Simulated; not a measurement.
# Rh_Zn in ZnO: formation energy and charge states

Rh on a Zn site (Rh_Zn) in ZnO (P6₃mc), in a supercell of 72 atoms, by r²SCAN. Formation energies are given with chemical potentials of the pure elements. For Zn that is the Zn-rich limit. Other conditions shift all charge states alike, by an amount that depends on the compounds of Rh too. Each straight piece belongs to one charge state, whose charge is the slope; dots mark the transition levels.

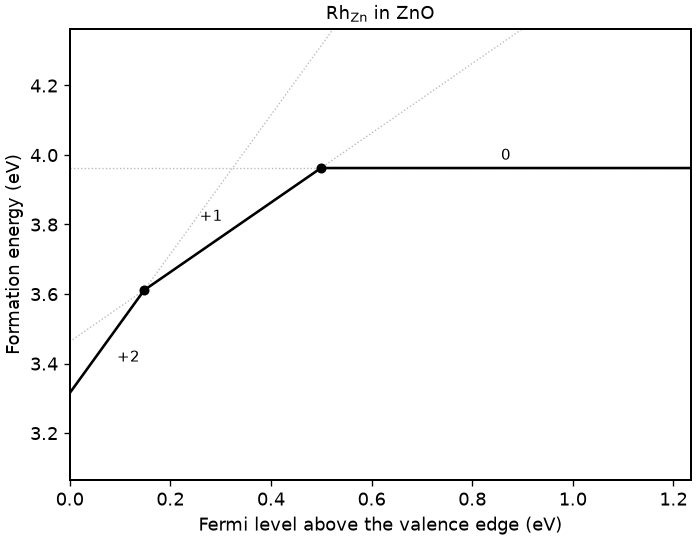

As the Fermi level rises through the gap, the lowest state goes +2 → +1 → 0. The transition levels are ε(+2/+1) = 0.15 eV and ε(+1/0) = 0.50 eV above the valence edge. ε(+2/+1) lies so close to a band edge that a cell of 72 atoms can't tell it from a shallow level.

Charge states from +2 to −1 were run. In charge state −1 carriers would sit in a band of the host, so it is left out. The corrections for finite cell size reach 1.14 eV. The gap is 1.23 eV in r²SCAN, as a rule still less than the measured one. Rh is taken from the pure element. If one of its compounds is more stable under these conditions, the defect costs more, by the same amount in every charge state.

Unless a measurement is named, the values are calculated.

Wall times in the study that this comes from, which may hold more runs than are used here, on shared hosts:

| run | level | formula | atoms | charge | k-mesh | cutoff | hardware | runs | wall time |
| --- | --- | --- | --- | --- | --- | --- | --- | --- | --- |
| cell relaxation | r2SCAN | ZnO | 4 | 0 | 10×10×6 | 500 eV | 1 × NVIDIA GB200 (shared by up to 2 runs) with 32 threads of Arm Neoverse V2 | 1 | 2.9 s |
| relaxation of atoms | r2SCAN | ZnO | 72 | 0 | 1×1×1 | 500 eV | 1 × NVIDIA GB200 (shared by up to 2 runs) with 32 threads of Arm Neoverse V2 | 2 | 2.6 to 4 s each |
| SCF | r2SCAN | ZnO | 4 | 0 | 10×10×6 | 500 eV | 1 × NVIDIA GB200 (shared by up to 2 runs) with 32 threads of Arm Neoverse V2 | 1 | 1.6 s |
| SCF | r2SCAN | ZnO | 72 | 0 | 1×1×1 | 500 eV | 1 × NVIDIA GB200 (shared by up to 2 runs) with 32 threads of Arm Neoverse V2 | 2 | 1.6 to 2 s each |
| relaxation of atoms | r2SCAN | Zn35RhO36 | 72 | -1 to +1 | 1×1×1 | 500 eV | 1 × NVIDIA GB200 (shared by up to 2 runs) with 32 threads of Arm Neoverse V2 | 2 | 14 to 26 s each |
| relaxation of atoms | r2SCAN, spin-polarised | Zn35RhO36 | 72 | -1 to +2 | 1×1×1 | 500 eV | 1 × NVIDIA GB200 (shared by up to 2 runs) with 32 threads of Arm Neoverse V2 | 8 | 9 to 44 s each |
| relaxation of atoms | r2SCAN | ZnO | 4 | 0 | 3×3×2 | 500 eV | 1 × NVIDIA GB200 (shared by up to 2 runs) with 32 threads of Arm Neoverse V2 | 1 | 1.5 s |
| SCF, from a saved state | r2SCAN | Zn35RhO36 | 72 | -1 to +1 | 2×2×2 | 500 eV | 1 × NVIDIA GB200 (shared by up to 2 runs) with 32 threads of Arm Neoverse V2 | 2 | 3.2 to 4 s each |
| SCF and fields at the nuclei, from a saved state | r2SCAN, spin-polarised | Zn35RhO36 | 72 | -1 to +2 | 2×2×2 | 500 eV | 1 × NVIDIA GB200 (shared by up to 2 runs) with 32 threads of Arm Neoverse V2 | 8 | 8.6 to 13 s each |
| SCF and bands | r2SCAN | ZnO | 4 | 0 | 6×6×4 | 500 eV | 1 × NVIDIA GB200 (shared by up to 2 runs) with 32 threads of Arm Neoverse V2 | 1 | 1.6 s |
| place-levels (post-processing) | r2SCAN | Zn35RhO36 | 72 | 0 | – | – | 32 threads of Arm Neoverse V2 | 1 | 0.63 s |

Each time is that of one step. Some steps read the files of earlier runs, which need not all be listed here.
